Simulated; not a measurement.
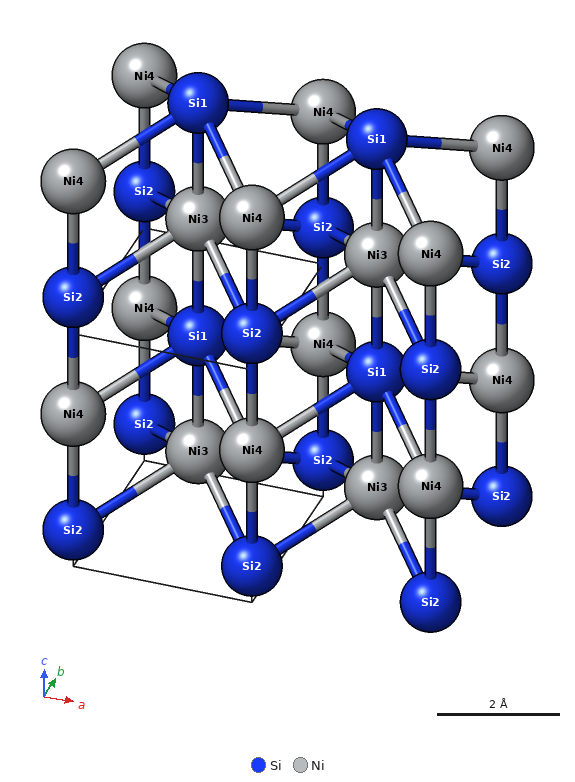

Figure 1. The structure as given in the input (ball-and-stick view of the cell of the calculation, repeated 2 × 1 × 2, seen at an oblique angle; atoms are numbered from 1 in the order of the input). An atom can appear more than once, as a periodic image. Near neighbours in the periodic cell (some may lie outside the picture): Si has 6 Ni at 2.27 to 2.46 Å; Ni has 6 Si at 2.27 to 2.46 Å.

# Run report: NiSi, single-point calculation

System: NiSi (4 atoms in the cell).
Method: DFT, PBEsol, plane waves, PAW, no spin polarisation.

The structure derives from an entry of the Crystallography Open Database. Figures and captions count atoms from 1; the log counts them from 0 in places.

### The program's output
```
Warning: output.forces, output.stress, relax.cell or npt_langevin: where a Kohn–Sham band that disperses or a degenerate level is filled in part under the method tetrahedron, the forces or the stress that this run publishes need not agree with its energy (scf.occupations.method in the input reference, under Limitations); prefer a smearing scheme for the forces or the stress
Engine: dft, aarch64-unknown-linux-gnu
Pseudopotentials: kind: paw
Pseudopotential: Si, paw, valence charge 4, recommended cutoff 420 eV (normal), Si.paw
Pseudopotential: Ni, paw, valence charge 18, recommended cutoff 420 eV (normal), Ni.paw
Functional definition: PBEsol
  exchange = pbesol_x
  correlation = pbesol_c
Crystal: 4 atoms, lattice volume = 48.339 Å³
Basis set: ecut = 800 eV, 2497 PW (Γ), exchange–correlation on 60×64×90 points (8 copies of the dense FFT grid, shifted against one another)
Bands: 27, of which v1, the nominal top of the filled ones, is band 22 counted from 1 (21 counted from 0)
Symmetry: 8 space group operations
Space group: Pmmn (ITA 59), of the structure as read, at distance tolerance 3.6e-5 Å
k-points: 630 of 3456
Non-local potential: Si, projectors of the file, l = 0: 2, l = 1: 2, l = 2: 2
Non-local potential: Ni, projectors of the file, l = 0: 3, l = 1: 2, l = 2: 3, l = 3: 1
PAW form: soft (Blöchl's): semilocal exchange-correlation on the pseudo side does not see the compensation charge
PAW frozen core: Si, regenerated for the run's functional, and the local potential with it (the file was generated under x = pbe(κ = 0.804, μ = 0.2195149727645171), c = pbe(β = 0.06672455060314922))
PAW frozen core: Ni, regenerated for the run's functional, and the local potential with it (the file was generated under x = pbe(κ = 0.804, μ = 0.2195149727645171), c = pbe(β = 0.06672455060314922))
PAW one-centre angular grid: Si, 110 points (default); XC on 64 Gauss nodes
PAW one-centre angular grid: Ni, 590 points (default); XC on 64 Gauss nodes
Initial density: superposition of atomic densities (neutral atoms: chi_scale 0, normalization atom), corrected by the library's trained network
Initial wavefunctions: pseudopotential atomic-orbital guess
Functional: x = pbesol(κ = 0.804, μ = 0.12345679012345678), c = pbesol(β = 0.046)
SCF iter   1: F=—  HF=-12854.962948 eV  |F-HF|=—  |Δ(HF+E_count)|=         —  Δρ=2.07e-2  dr2=1.20e-1  ethr=1.77e-3  ⟨swp⟩=6.6  Hψ=80938  notcnv=0
preconditioner: auto → Kerker (q_TF=auto, 2.686 Å⁻¹)  [metal: no gap  n_scr=14 (ndim 8)  ℏωp=28.3 eV  f_vac=0.000]
SCF iter   2: F=—  HF=-12854.972372 eV  |F-HF|=—  |Δ(HF+E_count)|=   9.42e-3  Δρ=2.39e-2  dr2=1.91e-1  ethr=2.72e-4  ⟨swp⟩=3.8  Hψ=40253  notcnv=0  defer=415
SCF iter   3: F=—  HF=-12854.946253 eV  |F-HF|=—  |Δ(HF+E_count)|=   2.61e-2  Δρ=3.96e-3  dr2=8.57e-3  ethr=2.72e-4  ⟨swp⟩=3.0  Hψ=27817  notcnv=0  defer=415
SCF iter   4: F=—  HF=-12854.944478 eV  |F-HF|=—  |Δ(HF+E_count)|=   1.77e-3  Δρ=8.41e-4  dr2=4.27e-4  ethr=1.95e-5  ⟨swp⟩=3.1  Hψ=29262  notcnv=0  defer=415
SCF iter   5: F=—  HF=-12854.944419 eV  |F-HF|=—  |Δ(HF+E_count)|=   5.87e-5  Δρ=2.99e-4  dr2=3.16e-5  ethr=9.70e-7  ⟨swp⟩=3.2  Hψ=29728  notcnv=0  defer=415
SCF iter   6: F=—  HF=-12854.944416 eV  |F-HF|=—  |Δ(HF+E_count)|=   3.67e-6  Δρ=1.66e-4  dr2=9.03e-6  ethr=7.18e-8  ⟨swp⟩=3.0  Hψ=28172  notcnv=0  defer=415
SCF iter   7: F=—  HF=-12854.944418 eV  |F-HF|=—  |Δ(HF+E_count)|=   2.83e-6  Δρ=1.66e-5  dr2=1.01e-7  ethr=2.27e-10  ⟨swp⟩=5.9  Hψ=88301  notcnv=0
SCF iter   8: F=—  HF=-12854.944419 eV  |F-HF|=—  |Δ(HF+E_count)|=   6.23e-7  Δρ=1.78e-5  dr2=1.10e-7  ethr=2.27e-10  ⟨swp⟩=4.9  Hψ=64108  notcnv=0
SCF iter   9: F=-12854.944419 eV  HF=-12854.944419 eV  |F-HF|=8.80e-10  |Δ(HF+E_count)|=   3.48e-7  Δρ=1.63e-6  dr2=1.38e-9  ethr=2.27e-10  ⟨swp⟩=3.5  Hψ=69319  notcnv=0
SCF 1 converged in 9 iterations: F = -12854.944419 eV  dr2 = 1.38e-9
  greatest PAW one-centre occupation: 1.001 electrons in one spin orbital (limit 2), on the Ni atom at site 3 (counted from 0), in its partial waves of l = 1
SCF converged after 9 iterations
Stability not checked: this state was not tested for a lower state beside it, because cold or Methfessel-Paxton smearing, or corrected tetrahedra, fill the levels in a way that the test cannot read (fill_not_monotonic; see scf.lower_state_search)
Free energy (F): -12854.944419 eV
Harris-Foulkes:  -12854.944419 eV  (|F-HF|=8.80e-10)
Internal energy: -12854.944402 eV  (E = F + TS)
E sigma→0 (E₀):  -12854.944419 eV
Entropy (-TS):   -0.000017 eV (-0.004 meV/atom)
Fermi energy:    14.810168 eV
--- Per-component energies (eV) ---
  E_band       = -643.788692
  E_kinetic    = 654.927757
  E_local      = -9011.225731  (includes V_loc(G=0)·N_el)
  E_nonlocal   = 1323.553405
  E_hartree    = 3881.548695
  E_xc         = -282.184558
  E_vxc        = -317.457741  (∫ρ·V_xc dr)
  E_paw        = -4189.853278  (= ΣΔE_a)
  E_vpaw       = -1056.681864  (= ΣTr[D̂ρ^β])
  E_aug_tail   = 0.000157  (compensation charges beyond the density's cutoff)
  E_ewald      = -5232.168548
  E_core_change = 0.457699  (= ΣΔE_core)
  E_smearing   = -0.000017  (= −TS)
  E_closure    = 0.000000  (closes the sum)
  Σ components = -12854.944419   (vs F -12854.944419, Δ=0.00e0)
--- Forces (eV/Å), atoms counted from 1 ---
  atom   1  Si     0.00000000     0.00000000    -0.00502250
  atom   2  Si     0.00000000     0.00000000     0.00502250
  atom   3  Ni     0.00000000     0.00000000    -0.00116176
  atom   4  Ni     0.00000000     0.00000000     0.00116176
  max |Σ_I F_I| component: 8.67e-19 eV/Å
--- Stress (GPa, compression-positive) ---
      -12.100409       0.000000       0.000000
        0.000000     -13.329406       0.000000
        0.000000       0.000000       0.011182
  P = ⅓ Tr σ = -8.4729 GPa (-84.729 kbar)
--- Band table (eV; the first three rows and the last of 630) ---
  k-point 0: bands = ["-88.7430", "-88.7358", "-49.4520", "-49.4323", "-49.2540", "-49.2222", "-49.1989", "-49.1727", "1.4107", "7.2456", "8.9367", "10.9216", "11.3981", "11.8973", "12.0323", "12.3001", "12.3430", "12.5154", "12.5159", "12.8453", "12.9882", "13.4249", "15.0688", "17.3592", "19.6527", "20.0959", "21.3071"]
  k-point 1: bands = ["-88.7430", "-88.7358", "-49.4519", "-49.4324", "-49.2540", "-49.2223", "-49.1989", "-49.1727", "1.4528", "7.0014", "9.0444", "10.9374", "11.3718", "11.8906", "12.0358", "12.2497", "12.2793", "12.4859", "12.5078", "12.9843", "13.1305", "13.5622", "15.1645", "17.3205", "19.6419", "19.8347", "21.1085"]
  k-point 2: bands = ["-88.7429", "-88.7358", "-49.4519", "-49.4325", "-49.2540", "-49.2223", "-49.1989", "-49.1728", "1.5760", "6.4498", "9.2446", "10.9807", "11.3005", "11.8708", "12.0456", "12.1563", "12.2006", "12.4136", "12.4613", "12.9737", "13.8416", "13.9083", "15.4327", "17.2151", "19.2328", "19.6133", "20.6106"]
  k-point 629: bands = ["-88.7389", "-88.7389", "-49.4417", "-49.4417", "-49.2466", "-49.2466", "-49.1871", "-49.1871", "7.5838", "7.5838", "8.4227", "8.4227", "9.9415", "9.9415", "11.2483", "11.2483", "12.4940", "12.4940", "12.8113", "12.8113", "13.2191", "13.2191", "14.5118", "14.5118", "15.4557", "15.4557", "23.8353"]
```

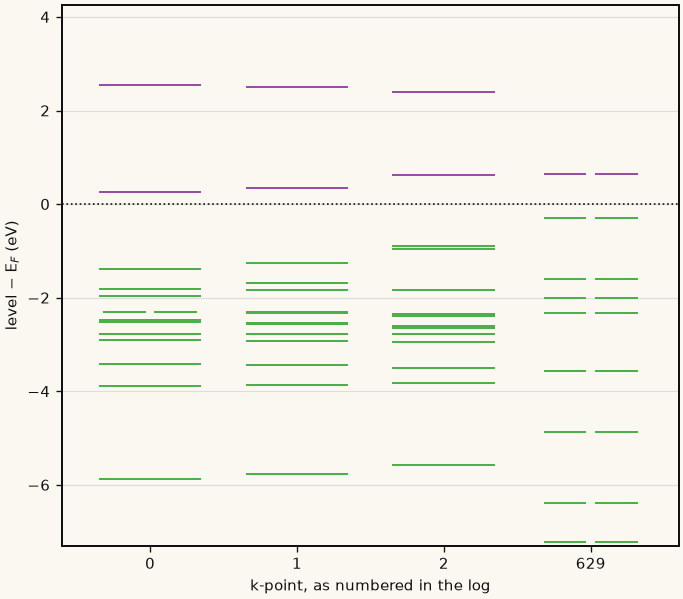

Figure 2. Kohn–Sham levels near the Fermi level (dotted) at the few k-points that the log prints; levels within 0.02 eV of each other stand side by side. The system is metallic on the full mesh.

This output came from the following input.

### Input file
```yaml
crystal:
  lattice:
    - [3.1295539941, 0.0, 0.0]
    - [0.0, 3.3801542946, 0.0]
    - [0.0, 0.0, 4.5696220313]
  atoms:
    - { symbol: Si, position: [0.5, 0.5, 0.8426991992] }
    - { symbol: Si, position: [0.0, 0.0, 0.1573008008] }
    - { symbol: Ni, position: [0.5, 0.5, 0.3448856859] }
    - { symbol: Ni, position: [0.0, 0.0, 0.6551143141] }
basis:
  ecutwfc: "800 eV"
kpoints:
  mp_grid: { grid: [18, 16, 12] }
hamiltonian:
  xc: pbesol
scf:
  occupations: { method: tetrahedron }
output:
  forces: true
  eigenvalues: true
  stress: true
```

Launch command:
```bash
dft run input.yaml --threads 1 --pin off --max-ram 2560MiB --backend cpu --events-out ev --progress --plain --runs-dir out
```

### Key numbers

```tsv
quantity	value
outcome	converged
space group (tolerance 0.01 Å)	Pmmn (59)
electrons treated	44
free energy	−12854.9444 eV
Fermi energy	14.810 eV
gap on the k-point mesh	none (metallic)
pressure	−8.47 GPa
largest force (length of the vector)	0.005 eV/Å
hardware	1 thread of Arm Neoverse V2, 24 GiB of memory available, shared host
wall time	2.2 min
peak memory	1.5 GiB
```

### Remarks

Settings chosen away from the usual ones: scf.occupations.width removed; scf.occupations.method set to tetrahedron (from gaussian); basis.ecutwfc set to 800 eV (from 420). The program warns: forces and stress from tetrahedron occupations may miss the slope of the energy. The run has no spin polarisation, so a magnetic state may lie lower.
